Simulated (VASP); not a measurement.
# CoSi: structure and properties in VASP

What structure and properties does PBEsol + D3(BJ) + U give CoSi, and how near are they to the measured ones? The steps: full relaxation (PBEsol + D3(BJ) + U), second relaxation, density, ELF and potential (PBEsol + D3(BJ) + U), band structure (PBEsol + D3(BJ) + U), total and projected DOS (PBEsol + D3(BJ) + U), vibrations at Γ (PBEsol + D3(BJ) + U) and independent-particle dielectric function (PBEsol + D3(BJ) + U). The start is a computed cell from the Materials Project.

Program: VASP 6.6.1. Level of theory: PBEsol with D3(BJ), DFT+U (Co d 4 eV), spin-polarised from a ferromagnetic start; plane waves and PAW (Co, Si). Results are calculated unless marked as measured.

Experimental background.

“Experimental and computational approaches to study the high temperature thermoelectric properties of novel topological semimetal CoSi” (2021, arxiv:2111.02189) reports for CoSi, B20 cubic, by powder XRD, Rietveld refinement (arc-melted polycrystalline ingot, 300 K): lattice constant a (cubic a) 4.445 Å.

### Step 1. Set-up

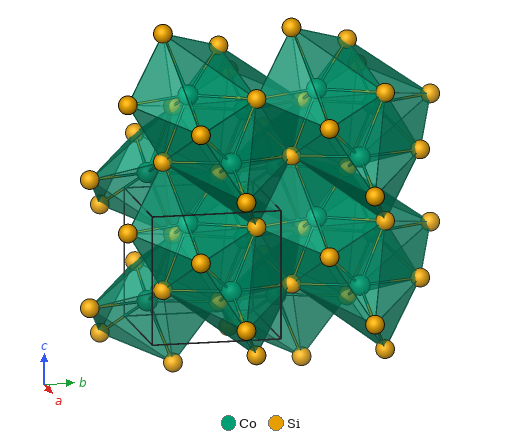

Start, viewed slightly off an axis; cobalt teal, silicon orange. 1×2×2 cells are drawn. Some periodic images of atoms are drawn too.

### Step 2. Full relaxation (PBEsol + D3(BJ) + U)

Properties are meant for the cell that this level of theory prefers, so cell and atoms are relaxed first (ISIF = 3) until forces and stress are small; EDIFFG sets the threshold. PBEsol restores the gradient expansion of exchange and is tuned for the cells of solids. A dispersion term adds the long-range attraction that semilocal functionals lack. D3 with Becke-Johnson damping keeps a finite attraction at short range. A Hubbard U penalises fractional filling of the localised shell, which semilocal functionals favour.

INCAR

```
SYSTEM = CoSi
PREC = Accurate
ENCUT = 400
EDIFF = 1E-06
NELM = 100
ISMEAR = 0
SIGMA = 0.05
LREAL = .FALSE.
ALGO = Normal
GGA = PS
IVDW = 12
NBANDS = 43
ISPIN = 2
MAGMOM = 2 2 2 2 0 0 0 0
LDAU = .TRUE.
LDAUTYPE = 2
LDAUL = 2 -1
LDAUU = 4 0
LDAUJ = 0 0
LDAUPRINT = 1
LASPH = .TRUE.
LMAXMIX = 4
LORBIT = 11
LWAVE = .FALSE.
LCHARG = .FALSE.
KPAR = 4
IBRION = 2
NSW = 60
ISIF = 3
EDIFFG = -0.01
```

POSCAR

```
CoSi
1.0
    4.3831181000      0.0000000000      0.0000000000
    0.0000000000      4.3831181000      0.0000000000
    0.0000000000      0.0000000000      4.3831181000
Co Si
4 4
Direct
    0.8540967100      0.6459032900      0.3540967100
    0.6459032900      0.3540967100      0.8540967100
    0.3540967100      0.8540967100      0.6459032900
    0.1459032900      0.1459032900      0.1459032900
    0.1565392900      0.3434607100      0.6565392900
    0.3434607100      0.6565392900      0.1565392900
    0.6565392900      0.1565392900      0.3434607100
    0.8434607100      0.8434607100      0.8434607100
```

KPOINTS

```
Automatic mesh
0
Gamma
5 5 5
0 0 0
```

PAW data sets: Co and Si (PBE family, release 64).

The run is started by

```
$ mpirun -np 4 vasp_std
```

Output:

```text
[banner, memory and clock lines left out]
running    4 mpi-ranks, on    1 nodes
 distrk:  each k-point on    1 cores,    4 groups
 distr:  one band on    1 cores,    1 groups

 POSCAR found type information on POSCAR CoSi
 POSCAR found :  2 types and       8 ions
|                                                                             |
|               ----> ADVICE to this user running VASP <----                  |
|                                                                             |
|     You enforced a specific xc type in the INCAR file but a different       |
|     [... a line on the potential file left out ...]
|     I HOPE YOU KNOW WHAT YOU ARE DOING!                                     |
|                                                                             |

 LDA part: xc-table for (Slater+PW92), standard interpolation
 POSCAR, INCAR and KPOINTS ok, starting setup
 FFT: planning ... GRIDC
 FFT: planning ... GRID_SOFT
 FFT: planning ... GRID
 WAVECAR not read
 entering main loop
       N       E                     dE             d eps       ncg     rms          rms(c)
DAV:   1     0.323425590485E+03    0.32343E+03   -0.17701E+04  1892   0.114E+03
DAV:   2    -0.209959305857E+02   -0.34442E+03   -0.31977E+03  1892   0.284E+02
DAV:   3    -0.480850829544E+02   -0.27089E+02   -0.25459E+02  2085   0.964E+01
DAV:   4    -0.488198401440E+02   -0.73476E+00   -0.73009E+00  2277   0.155E+01
DAV:   5    -0.488427556809E+02   -0.22916E-01   -0.22906E-01  2338   0.245E+00    0.308E+01
DAV:   6    -0.531795331633E+02   -0.43368E+01   -0.47014E+01  2242   0.103E+02    0.236E+01
DAV:   7    -0.457091353241E+02    0.74704E+01   -0.24942E+01  2182   0.765E+01    0.765E+00
DAV:   8    -0.456885689499E+02    0.20566E-01   -0.16393E+00  2199   0.657E+00    0.377E+00
DAV:   9    -0.456598859685E+02    0.28683E-01   -0.86367E-02  2631   0.314E+00    0.143E+00
DAV:  10    -0.456632589656E+02   -0.33730E-02   -0.16166E-02  2556   0.103E+00    0.605E-01
DAV:  11    -0.456685694272E+02   -0.53105E-02   -0.61299E-03  2993   0.916E-01    0.254E-01
DAV:  12    -0.456695813929E+02   -0.10120E-02   -0.30098E-03  2492   0.390E-01    0.127E-01
DAV:  13    -0.456700862826E+02   -0.50489E-03   -0.52085E-04  2585   0.197E-01    0.108E-01
DAV:  14    -0.456703799234E+02   -0.29364E-03   -0.22584E-04  2698   0.130E-01    0.109E-01
DAV:  15    -0.456707233341E+02   -0.34341E-03   -0.15762E-04  2983   0.173E-01    0.101E-01
DAV:  16    -0.456713855225E+02   -0.66219E-03   -0.21659E-03  3033   0.810E-01    0.643E-02
DAV:  17    -0.456714095123E+02   -0.23990E-04   -0.62130E-04  2437   0.239E-01    0.469E-02
DAV:  18    -0.456714594816E+02   -0.49969E-04   -0.65813E-05  2780   0.137E-01    0.311E-02
DAV:  19    -0.456715163147E+02   -0.56833E-04   -0.14192E-04  3120   0.173E-01    0.170E-02
DAV:  20    -0.456715392322E+02   -0.22917E-04   -0.79928E-05  2959   0.930E-02    0.126E-02
DAV:  21    -0.456715489699E+02   -0.97377E-05   -0.21968E-05  2867   0.643E-02    0.816E-03
DAV:  22    -0.456715517780E+02   -0.28081E-05   -0.46112E-05  3100   0.111E-01    0.585E-03
DAV:  23    -0.456715531926E+02   -0.14146E-05   -0.26401E-05  2526   0.360E-02    0.467E-03
DAV:  24    -0.456715545788E+02   -0.13862E-05   -0.46781E-06  1920   0.446E-02    0.279E-03
DAV:  25    -0.456715546991E+02   -0.12031E-06   -0.40063E-06  1659   0.192E-02
   1 F= -.49278486E+02 E0= -.49276314E+02  d E =-.492785E+02  mag=     2.6526
 curvature:   0.00 expect dE= 0.000E+00 dE for cont linesearch  0.000E+00
 trial: gam= 0.00000 g(F)=  0.218E-01 g(S)=  0.561E+00 ort = 0.000E+00 (trialstep = 0.100E+01)
 search vector abs. value=  0.583E+00
 bond charge predicted
       N       E                     dE             d eps       ncg     rms          rms(c)
DAV:   1    -0.509654952214E+02   -0.52939E+01   -0.65366E+01  2146   0.911E+01    0.256E+01
DAV:   2    -0.515005738403E+02   -0.53508E+00   -0.41085E+01  2177   0.102E+02    0.196E+01
DAV:   3    -0.454283209931E+02    0.60723E+01   -0.18664E+01  2142   0.694E+01    0.462E+00
DAV:   4    -0.454235898624E+02    0.47311E-02   -0.13156E+00  2222   0.597E+00    0.338E+00
DAV:   5    -0.455581142969E+02   -0.13452E+00   -0.12667E-01  3136   0.487E+00    0.213E+00
DAV:   6    -0.456001058227E+02   -0.41992E-01   -0.21142E-01  2999   0.617E+00    0.118E+00
DAV:   7    -0.456178943508E+02   -0.17789E-01   -0.62648E-02  2409   0.246E+00    0.580E-01
DAV:   8    -0.456220229913E+02   -0.41286E-02   -0.33360E-03  2924   0.620E-01    0.272E-01
DAV:   9    -0.456235579132E+02   -0.15349E-02   -0.25864E-03  2690   0.480E-01    0.132E-01
DAV:  10    -0.456240675114E+02   -0.50960E-03   -0.12428E-03  2370   0.385E-01    0.548E-02
DAV:  11    -0.456240767651E+02   -0.92537E-05   -0.17140E-04  2165   0.151E-01    0.433E-02
DAV:  12    -0.456240977876E+02   -0.21023E-04   -0.30249E-05  2127   0.668E-02    0.245E-02
DAV:  13    -0.456241072271E+02   -0.94395E-05   -0.14378E-05  2843   0.436E-02    0.434E-03
DAV:  14    -0.456241079742E+02   -0.74713E-06   -0.74418E-06  1784   0.210E-02
   2 F= -.49623621E+02 E0= -.49623097E+02  d E =-.345135E+00  mag=    -0.0016
[... from here on, the cycles between the ionic steps are left out ...]
   3 F= -.49701393E+02 E0= -.49700855E+02  d E =-.422906E+00  mag=    -0.0000
   4 F= -.49713340E+02 E0= -.49712789E+02  d E =-.434854E+00  mag=    -0.0000
   5 F= -.49717315E+02 E0= -.49716769E+02  d E =-.438829E+00  mag=    -0.0000
   6 F= -.49717233E+02 E0= -.49716687E+02  d E =-.438747E+00  mag=    -0.0000
   7 F= -.49719379E+02 E0= -.49718845E+02  d E =-.214651E-02  mag=     0.0000
   8 F= -.49719694E+02 E0= -.49719168E+02  d E =-.246101E-02  mag=    -0.0000
   9 F= -.49720357E+02 E0= -.49719833E+02  d E =-.662828E-03  mag=    -0.0000
  10 F= -.49720612E+02 E0= -.49720088E+02  d E =-.918472E-03  mag=     0.0000
  11 F= -.49720612E+02 E0= -.49720087E+02  d E =-.917981E-03  mag=     0.0000
  12 F= -.49720611E+02 E0= -.49720087E+02  d E =-.917118E-03  mag=    -0.0000
 curvature:  -0.17 expect dE=-0.121E-04 dE for cont linesearch -0.705E-06
 ZBRENT: accuracy reached
 trial: gam= 0.05286 g(F)=  0.582E-04 g(S)=  0.127E-04 ort =-0.145E-03 (trialstep = 0.678E+00)
 search vector abs. value=  0.698E-04
 bond charge predicted
       N       E                     dE             d eps       ncg     rms          rms(c)
DAV:   1    -0.458580249912E+02    0.30240E-03   -0.14322E-03  1892   0.176E-01    0.225E-02
DAV:   2    -0.458580298790E+02   -0.48877E-05   -0.71284E-05  2824   0.105E-01    0.225E-02
DAV:   3    -0.458580229602E+02    0.69187E-05   -0.21184E-05  2180   0.677E-02    0.557E-03
DAV:   4    -0.458580227186E+02    0.24165E-06   -0.10751E-06  1102   0.910E-03
  13 F= -.49720641E+02 E0= -.49720117E+02  d E =-.304436E-04  mag=    -0.0000
 trial-energy change:   -0.000030  1 .order   -0.000031   -0.000043   -0.000019
 step:   1.2097(harm=  1.2097)  dis= 0.00058  next Energy=   -49.720649 (dE=-0.383E-04)
 reached required accuracy - stopping structural energy minimisation
```

Run time: 2.9 min. Hardware: 4 MPI ranks of Intel Xeon Platinum 8259CL at 2.50GHz (Skylake/Cascade Lake), shared host; peak memory 0.9 GiB; 12 min of CPU time.

The logs omit lines about the potential files and the build; timing stands in the text.

(Part 1 of 8 ends here.)

[Lines on the potential files, build, host, timing and source positions are cut from VASP's logs without a mark.]

[Logs are printed without paths, hosts, clocks, repeated set-up lines and the standing remarks that a program may print on its own settings, such as how far it seeks lower states.]

[Hosts, paths, dates, database ids (printed as entryN), source tags and the programs' standing remarks are cut or masked in the printed files.]

[A measured line is paired with the nearest computed mode of its activity, which favours agreement.]

[In band tables of VASP the shares of atoms and orbitals are scaled to a sum of 1 inside the atoms' spheres.]
